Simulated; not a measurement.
# Single-point calculation, with input and output: Si₆CO

The run: single-point calculation of Si₆CO (slab, 8 atoms in the cell). Method and program: DFT PBE+D3(BJ), scalar-relativistic, plane waves, PAW, PAW set soft_1, no spin polarisation.

The structure derives from a Materials Project entry. Figures and captions count atoms from 1; the log counts them from 0 in places.

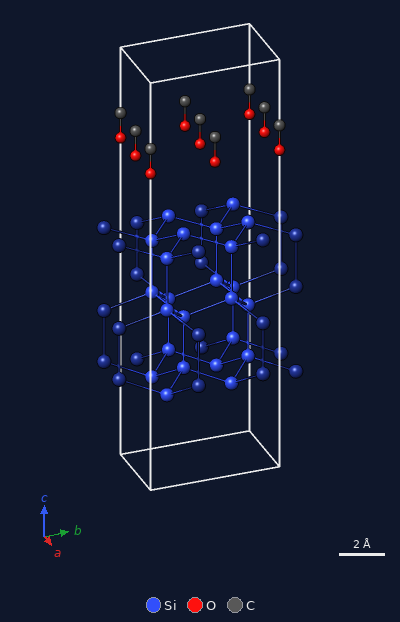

*The structure (ball-and-stick view of the 2 × 2 repeat of the cell, with the vacuum cut short, seen slightly off an axis; neighbours outside the cell are drawn fainter). An atom can appear more than once, as a periodic image.*

Near neighbours in the periodic cell (some may lie outside the picture): Si has 3 Si at 2.31 to 2.34 Å; Si has 4 Si at 2.31 to 2.39 Å; O has 1 C at 1.15 Å; C has 1 O at 1.15 Å.

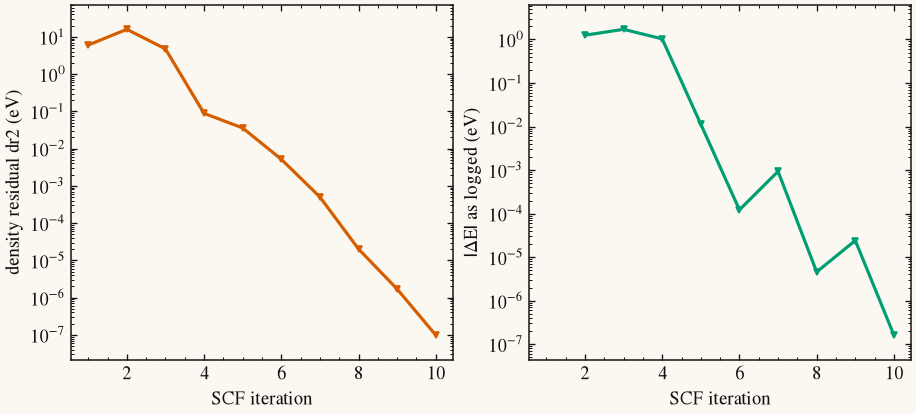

*Convergence of the self-consistent field: density residual dr2 and size of the energy change against the SCF iteration.*

The residual comes down, with one marked jump up, by a factor of about 2.5, at step 2.

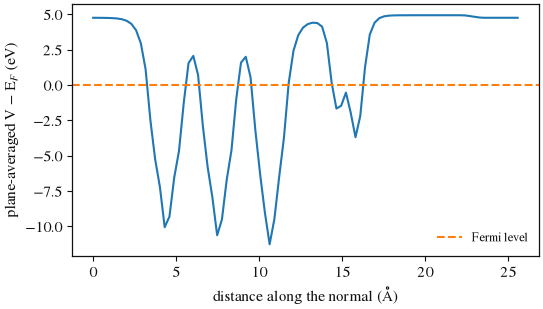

*Plane average of the electrostatic potential energy of an electron across the cell, from the Fermi level.*

The vacuum level lies 4.93 eV above the Fermi level on the upper side and 4.75 eV on the lower.

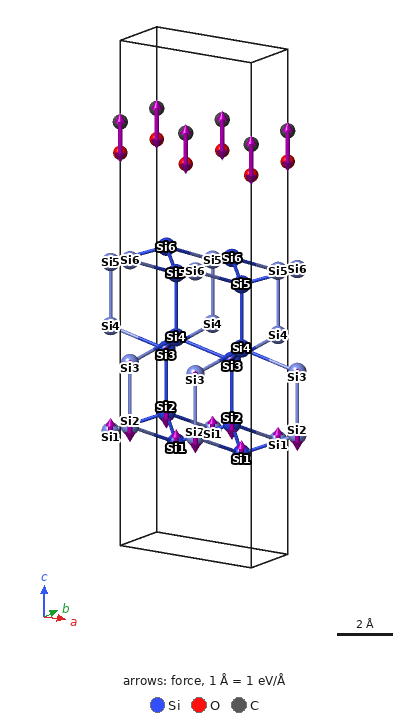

*Forces on the atoms as pink arrows (ball-and-stick view of the 2 × 1 repeat of the cell, with the vacuum cut short, seen slightly off an axis; neighbours outside the cell are drawn fainter; atoms are numbered from 1 in the order of the input); the smallest are left out.*

The largest act on C8 (1.53 eV/Å); O7 (1.49 eV/Å); Si2 (0.60 eV/Å); Si1 (0.50 eV/Å). The geometry is not a stationary point of this energy.

These pictures come from the run below.

### The input
```yaml
crystal:
  lattice:
    - [3.8155170162, 0.0, 0.0]
    - [-1.9077585081, 3.3043346646, 0.0]
    - [0.0, 0.0, 25.8413830795]
  atoms:
    - { symbol: Si, position: [0.6666666667, 0.3333333333, 0.1547904765] }
    - { symbol: Si, position: [0.3333333333, 0.6666666667, 0.185619534] }
    - { symbol: Si, position: [0.3333333333, 0.6666666667, 0.2769382683] }
    - { symbol: Si, position: [0.6666666667, 0.3333333333, 0.3064323197] }
    - { symbol: Si, position: [0.6666666667, 0.3333333333, 0.3989616376] }
    - { symbol: Si, position: [0.3333333333, 0.6666666667, 0.425340356] }
    - { symbol: O, position: [1.0, 1.0, 0.5685215468] }
    - { symbol: C, position: [1.0, 1.0, 0.6130238088] }
basis:
  ecutwfc: 420
kpoints:
  mp_grid: { grid: [9, 9, 1] }
hamiltonian:
  xc: pbe
  pseudopotentials: { kind: paw, paw: { folder: soft_1 } }
  dispersion: d3bj
scf:
  occupations: { method: gaussian, width: 0.05 }
output:
  forces: true
  eigenvalues: true
efield:
  axis: 3
  dipole_correction: true
  ramp_width: 0.04
```

Command:
```bash
dft run input.yaml --threads 1 --pin off --max-ram 3072MiB --backend cpu --events-out ev --progress --plain --runs-dir out
```

### Log
```
Engine: dft, x86_64-unknown-linux-gnu
Pseudopotentials: kind: paw
Pseudopotential: Si, paw, valence charge 4, recommended cutoff 420 eV (normal), [file]
Pseudopotential: O, paw, valence charge 6, recommended cutoff 420 eV (normal), [file]
Pseudopotential: C, paw, valence charge 4, recommended cutoff 420 eV (normal), [file]
Functional definition: PBE
  parameter kappa = 0.804
  parameter beta = 0.06672455060314922
  exchange = pbe_x(kappa = kappa, mu = beta*pi^2/3)
  correlation = pbe_c(beta = beta)
Crystal: 8 atoms, lattice volume = 325.802 Å³
Basis set: ecut = 420 eV, 6375 PW (Γ), exchange–correlation on 54×54×360 points (8 copies of the dense FFT grid, shifted against one another)
Bands: 25, of which v1, the nominal top of the filled ones, is band 17 counted from 1 (16 counted from 0)
Symmetry: 6 space group operations
Space group: P3m1 (ITA 156), of the structure as read, at distance tolerance 6.9e-5 Å
k-points: 12 of 81 (time reversal used)
Non-local potential: Si, projectors of the file, l = 0: 2, l = 1: 2, l = 2: 1
Non-local potential: O, projectors of the file, l = 0: 2, l = 1: 2, l = 2: 1
Non-local potential: C, projectors of the file, l = 0: 2, l = 1: 2, l = 2: 1
PAW form: soft (Blöchl's): semilocal exchange-correlation on the pseudo side does not see the compensation charge
PAW one-centre angular grid: Si, 110 points (default); XC on 64 Gauss nodes
PAW one-centre angular grid: O, 110 points (default); XC on 64 Gauss nodes
PAW one-centre angular grid: C, 110 points (default); XC on 64 Gauss nodes
Initial wavefunctions: pseudopotential atomic-orbital guess
Functional: x = pbe(κ = 0.804, μ = 0.2195149727645171), c = pbe(β = 0.06672455060314922)
SCF iter   1: F=—  HF=-4632.259912 eV  |F-HF|=—  |Δ(HF+E_count)|=         —  Δρ=4.27e-2  dr2=6.00e0  ethr=3.10e-3  p=-0.000 e·Å  D=-1.86e-7 V/Å  ΔV_dip=0.00 eV  dr2_dipole=2.45e-1  V_vac-E_F(+/−)=6.28/6.28 eV  ⟨swp⟩=10.3  Hψ=2194  notcnv=0  defer=1
efield: sawtooth ramp at fractional position 0.8639 (placed from the atoms, in the widest stretch of the axis that holds none; the zero of the levels goes with the place), width 0.0400; the density the first Hamiltonian is built on has a dipole p = -0.000 e·Å; the dipole correction subtracts the counter field D = -1.86e-7 V/Å, which shifts the + side's vacuum level by +0.00 eV against the − side's; the planar-averaged density in the ramp window peaks in size at 5.0e-7 e/Å³
preconditioner: auto → LDOS  [metal: Δε(μ)=0.026 eV  Ē_g=8.223 eV  σ=0.050 eV  W_gap=0.28  n_scr=14 (ndim 8)  ℏωp=11.6 eV  f_vac=0.404  D(μ)=1.55/eV (n_scr^D=6)  β→1.0]
SCF iter   2: F=—  HF=-4633.513980 eV  |F-HF|=—  |Δ(HF+E_count)|=    1.25e0  Δρ=6.61e-2  dr2=1.59e1  ethr=3.10e-3  p=0.173 e·Å  D=9.61e-2 V/Å  ΔV_dip=-2.48 eV  dr2_dipole=2.74e0  V_vac-E_F(+/−)=2.38/4.86 eV  ⟨swp⟩=4.6  Hψ=986  notcnv=0  defer=27  recentre
SCF iter   3: F=—  HF=-4631.808148 eV  |F-HF|=—  |Δ(HF+E_count)|=    1.71e0  Δρ=3.57e-2  dr2=4.73e0  ethr=3.10e-3  p=-0.135 e·Å  D=-7.51e-2 V/Å  ΔV_dip=1.94 eV  dr2_dipole=2.07e-1  V_vac-E_F(+/−)=7.46/5.52 eV  ⟨swp⟩=3.8  Hψ=960  notcnv=0  defer=25
SCF iter   4: F=—  HF=-4630.780220 eV  |F-HF|=—  |Δ(HF+E_count)|=    1.03e0  Δρ=3.55e-3  dr2=8.82e-2  ethr=3.10e-3  p=-0.035 e·Å  D=-1.92e-2 V/Å  ΔV_dip=0.50 eV  dr2_dipole=1.52e-2  V_vac-E_F(+/−)=5.54/5.04 eV  ⟨swp⟩=3.1  Hψ=697  notcnv=0  defer=20
SCF iter   5: F=—  HF=-4630.768917 eV  |F-HF|=—  |Δ(HF+E_count)|=   1.13e-2  Δρ=1.08e-3  dr2=3.58e-2  ethr=2.59e-4  p=0.001 e·Å  D=5.70e-4 V/Å  ΔV_dip=-0.01 eV  dr2_dipole=1.98e-2  V_vac-E_F(+/−)=4.88/4.90 eV  ⟨swp⟩=3.1  Hψ=671  notcnv=0  defer=22
SCF iter   6: F=—  HF=-4630.768795 eV  |F-HF|=—  |Δ(HF+E_count)|=   1.22e-4  Δρ=9.01e-4  dr2=5.17e-3  ethr=1.05e-4  p=-0.001 e·Å  D=-6.46e-4 V/Å  ΔV_dip=0.02 eV  dr2_dipole=3.32e-4  V_vac-E_F(+/−)=4.82/4.81 eV  ⟨swp⟩=2.0  Hψ=360  notcnv=0  defer=22
SCF iter   7: F=—  HF=-4630.767863 eV  |F-HF|=—  |Δ(HF+E_count)|=   9.32e-4  Δρ=1.82e-4  dr2=5.02e-4  ethr=1.52e-5  p=-0.011 e·Å  D=-5.94e-3 V/Å  ΔV_dip=0.15 eV  dr2_dipole=1.06e-4  V_vac-E_F(+/−)=4.94/4.78 eV  ⟨swp⟩=2.0  Hψ=290  notcnv=0  defer=22
SCF iter   8: F=—  HF=-4630.767858 eV  |F-HF|=—  |Δ(HF+E_count)|=   4.58e-6  Δρ=5.65e-5  dr2=2.02e-5  ethr=1.48e-6  p=-0.012 e·Å  D=-6.69e-3 V/Å  ΔV_dip=0.17 eV  dr2_dipole=4.47e-6  V_vac-E_F(+/−)=4.93/4.75 eV  ⟨swp⟩=2.2  Hψ=447  notcnv=0  defer=22
SCF iter   9: F=—  HF=-4630.767834 eV  |F-HF|=—  |Δ(HF+E_count)|=   2.41e-5  Δρ=1.63e-5  dr2=1.70e-6  ethr=5.95e-8  p=-0.013 e·Å  D=-6.95e-3 V/Å  ΔV_dip=0.18 eV  dr2_dipole=1.57e-8  V_vac-E_F(+/−)=4.93/4.75 eV  ⟨swp⟩=2.0  Hψ=479  notcnv=0  defer=22
SCF iter  10: F=-4630.767835 eV  HF=-4630.767835 eV  |F-HF|=1.47e-8  |Δ(HF+E_count)|=   1.62e-7  Δρ=5.00e-6  dr2=9.88e-8  ethr=2.94e-10  p=-0.013 e·Å  D=-6.97e-3 V/Å  ΔV_dip=0.18 eV  dr2_dipole=4.23e-9  V_vac-E_F(+/−)=4.93/4.75 eV  ⟨swp⟩=15.2  Hψ=2269  notcnv=0
SCF 1 converged in 10 iterations: F = -4630.767835 eV  dr2 = 9.88e-8
  greatest PAW one-centre occupation: 0.892 electrons in one spin orbital (limit 2), on the O atom at site 6 (counted from 0), in its partial waves of l = 0
SCF converged after 10 iterations
Free energy (F): -4630.767835 eV
Harris-Foulkes:  -4630.767835 eV  (|F-HF|=1.47e-8)
Internal energy: -4630.764888 eV  (E = F + TS)
E sigma→0 (E₀):  -4630.766361 eV
Entropy (-TS):   -0.002947 eV (-0.368 meV/atom)
Fermi energy:    -0.031595 eV
Dipole field:    D = -0.006897 V/Å  (p = -0.012417 e·Å, saw-weighted, corrected)
Work function:   Φ+ = 4.9261 eV   Φ− = 4.7479 eV
Levels:          The Fermi level and band energies are counted from a zero that moves with the ramp; work functions are not
--- Per-component energies (eV) ---
  E_band       = -227.459598
  E_kinetic    = 484.218099
  E_local      = -8160.174246  (includes V_loc(G=0)·N_el)
  E_nonlocal   = 216.374482
  E_hartree    = 3858.665440
  E_xc         = -450.475508
  E_vxc        = -426.009794  (∫ρ·V_xc dr)
  E_paw        = -3330.742279  (= ΣΔE_a)
  E_vpaw       = -59.157647  (= ΣTr[D̂ρ^β])
  E_aug_tail   = 0.001007  (compensation charges beyond the density's cutoff)
  E_efield     = 0.000043  (sawtooth field / dipole correction)
  E_vefield    = -0.035075  (∫n·V_field dr)
  E_ewald      = 2753.141895
  E_disp       = -1.773821  (pairwise vdW)
  E_smearing   = -0.002947  (= −TS)
  E_closure    = -0.000000  (closes the sum)
  Σ components = -4630.767835   (vs F -4630.767835, Δ=0.00e0)
--- Forces (eV/Å), atoms counted from 1 ---
  atom   1  Si     0.00000000     0.00000000     0.49723119
  atom   2  Si    -0.00000000    -0.00000000    -0.59719815
  atom   3  Si     0.00000000    -0.00000000     0.12082252
  atom   4  Si     0.00000000     0.00000000    -0.00522737
  atom   5  Si     0.00000000     0.00000000     0.00598113
  atom   6  Si     0.00000000    -0.00000000     0.01611992
  atom   7  O      0.00000000     0.00000000     1.48926346
  atom   8  C     -0.00000000    -0.00000000    -1.52712066
  max |Σ_I F_I| component: 1.28e-4 eV/Å
--- Band table (eV; the first three rows and the last of 12) ---
  k-point 0: bands = ["-24.8316", "-11.8909", "-11.0803", "-10.1479", "-9.9732", "-7.2291", "-7.2291", "-5.9999", "-5.2079", "-3.7206", "-1.2669", "-1.2669", "-0.7711", "-0.6850", "-0.6850", "-0.0561", "-0.0561", "0.7798", "1.4413", "2.5200", "2.5200", "2.5899", "2.6865", "2.6865", "3.2753"]
  k-point 1: bands = ["-24.8279", "-11.7457", "-10.9350", "-10.0110", "-9.9508", "-7.2948", "-7.2412", "-5.9296", "-5.1409", "-3.6946", "-2.3267", "-1.6673", "-1.5452", "-1.1824", "-0.9530", "-0.4979", "-0.3174", "0.7691", "1.8918", "2.4996", "2.6556", "2.7322", "2.9083", "3.0002", "3.5395"]
  k-point 2: bands = ["-24.8186", "-11.3174", "-10.5071", "-9.9375", "-9.5578", "-7.4471", "-7.2717", "-5.8874", "-4.9800", "-4.1691", "-3.7241", "-2.9484", "-2.5553", "-2.0736", "-1.4683", "-0.8232", "-0.2289", "0.2662", "1.5617", "2.0819", "2.1477", "2.5816", "3.0028", "3.9086", "3.9688"]
  k-point 11: bands = ["-24.7960", "-9.8668", "-8.8473", "-8.7397", "-7.7195", "-7.5593", "-7.5569", "-7.4367", "-6.8105", "-6.6737", "-4.8967", "-4.6030", "-4.2133", "-3.4774", "-2.6622", "-2.6418", "-0.2037", "-0.1341", "1.7558", "1.7648", "1.8906", "3.3522", "3.4935", "3.8313", "5.6799"]
```

### Results in brief

```csv
quantity,value
outcome,converged
electrons treated,34
free energy,−4630.7678 eV
"work function, top face",4.93 eV
"work function, bottom face",4.75 eV
Fermi energy,−0.032 eV
gap on the k-point mesh,none (metallic)
work function (upper face),4.93 eV
largest force (length of the vector),1.527 eV/Å
hardware,"1 thread of Intel Xeon (Sapphire Rapids), 32 GiB of memory available, shared host"
wall time,7.9 s
peak memory,0.48 GiB
```
